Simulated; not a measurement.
# BaWO₄: one crystal, several gaps

BaWO₄ (space group I4₁/a, No. 88), a = 5.667 Å and c = 12.739 Å. Every run used the same cell, in the unnamed code.

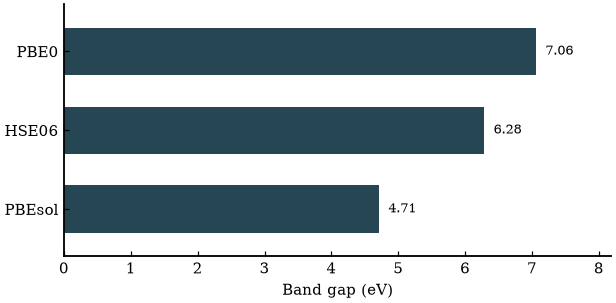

PBEsol gives the smallest gap, 4.71 eV, and PBE0 the largest, 7.06 eV. None of the runs has spin–orbit coupling, which would lower the gaps somewhat.

Values given without a source come from calculations.

Measured cost of this study's runs, whether or not they are used above (unnamed code, PBEsol, BaWO4, 12 atoms, cutoff 420 eV), all on 1 × NVIDIA GB200 with 16 threads of Arm Neoverse V2, shared host:

| run | k-mesh | dense mesh | runs | wall time |
| --- | --- | --- | --- | --- |
| SCF | 4×4×4 | – | 1 | 1.6 s |
| relaxation of atoms | 6×6×6 | – | 1 | 3.5 s |
| SCF, dense-mesh levels and bands, from a saved state | 6×6×6 | 8×8×8 | 1 | 2.3 s |
| SCF and states at listed k-points, from a saved state | 6×6×6 | – | 3 | 1.8 to 2.8 s each |
